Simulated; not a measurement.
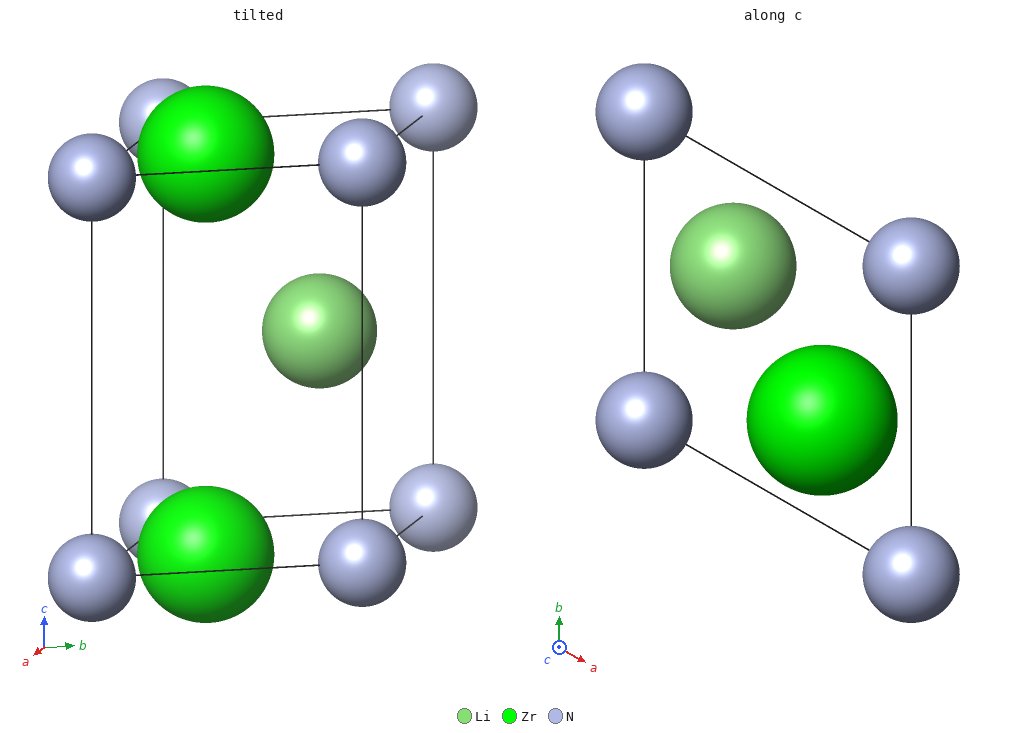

A spheres-only rendering, viewed slightly off an axis and along the c axis. One conventional unit cell is framed, with atoms on its boundary repeated. Cell: a = 3.58 Å, b = 3.58 Å, c = 5.22 Å, α = 90.00°, β = 90.00°, γ = 120.00°.

It goes back to a structure type filled with these elements by a generator (whether the compound takes this form wasn't checked). Earlier steps of the study, as a rule a relaxation of our own, may have changed the cell and positions, so they can lie some per cent off the listed ones. It went into a calculation with the program.

Question: In words:

Answer: Composition: LiZrN. The lattice is primitive hexagonal and the space group P-6m2 (No. 187). Counting shared atoms by their share gives 1 Li, 1 Zr, 1 N, or 3 atoms. Around each Zr lie three N in a trigonal planar arrangement at about 2.1 Å. The coordination shell of N holds three Zr in a trigonal planar arrangement at about 2.1 Å. Not all metal-metal contacts are counted.

Method used: DFT PBE, scalar-relativistic, plane waves, PAW. It ran with 420 eV cutoff, a 12×12×10 grid in reciprocal space, Gaussian smearing of 0.1 eV, no spin polarisation.

Question: What does the calculation say: metal or gapped?

Answer: A metal: bands cross the Fermi level.

Question: What are the atomic charges by Bader's partition?

Answer: Li +0.83 e; Zr +1.09 e; N -1.92 e.

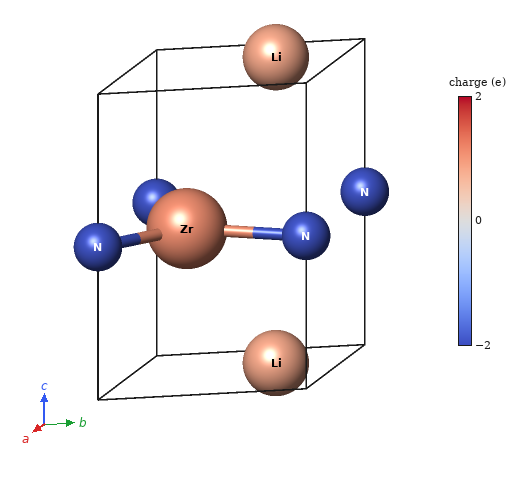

The atoms coloured by those charges. The run's cell of 3 atoms is drawn, so axes and origin can differ from the first picture.

Question: Does this geometry sit at a stationary point of the energy?

Answer: Yes. All forces vanish to within 0.01 eV/Å. The pressure is 0.0 GPa, close to zero.

Cost: the PBE single point behind this (3 atoms in its input) took 1.9 min of wall time on one thread of Intel Xeon at 2.5 GHz (Skylake/Cascade Lake), with a peak memory of 0.45 GiB. Command: `dft run input.yaml --threads 1 --pin off --max-ram 2560MiB --backend cpu --events-out ev --progress --plain --runs-dir out`. The host was shared, so the time is rough. The program was a development build.
